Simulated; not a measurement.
# Relaxation around a Na interstitial in AlAs

A Na interstitial in AlAs, a crystal with space group F4̄3m: neutral, in a supercell of 55 atoms whose total spin moment was set to 1 μB. The atoms were relaxed with r²SCAN.

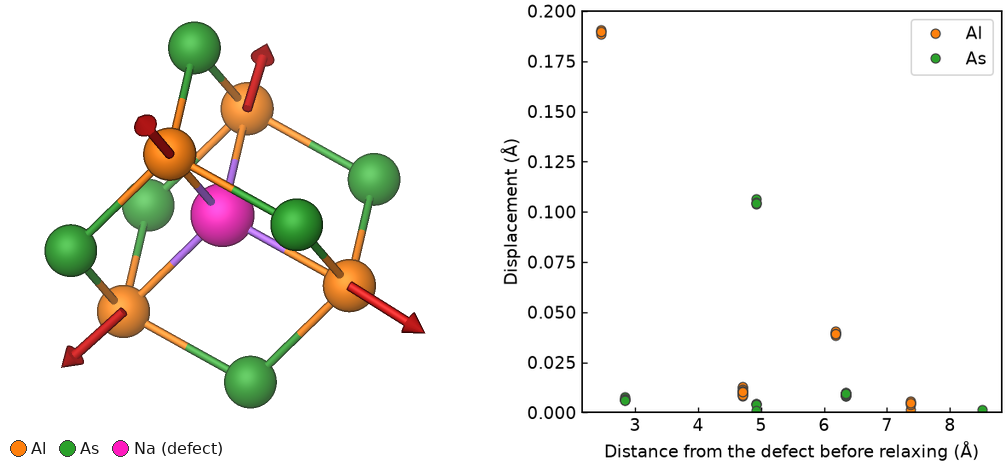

Left: the surroundings of the defect before relaxing, with arrows 8 times as long as the displacements. Right: how far each other atom moves.

The nearest neighbours of the Na atom are four Al. Their distance from it grows from 2.46 to 2.65 Å on average. The largest displacement of another atom is 0.19 Å; beyond 6.0 Å, half the shortest distance between a defect and its periodic image, no atom moves by more than 0.05 Å.

Measured cost: 30 min on 4 threads of Arm Neoverse V1, shared host (relaxation of atoms, r2SCAN, spin-polarised, NaAl27As27, 55 atoms, k-mesh 2×2×2, cutoff 500 eV).
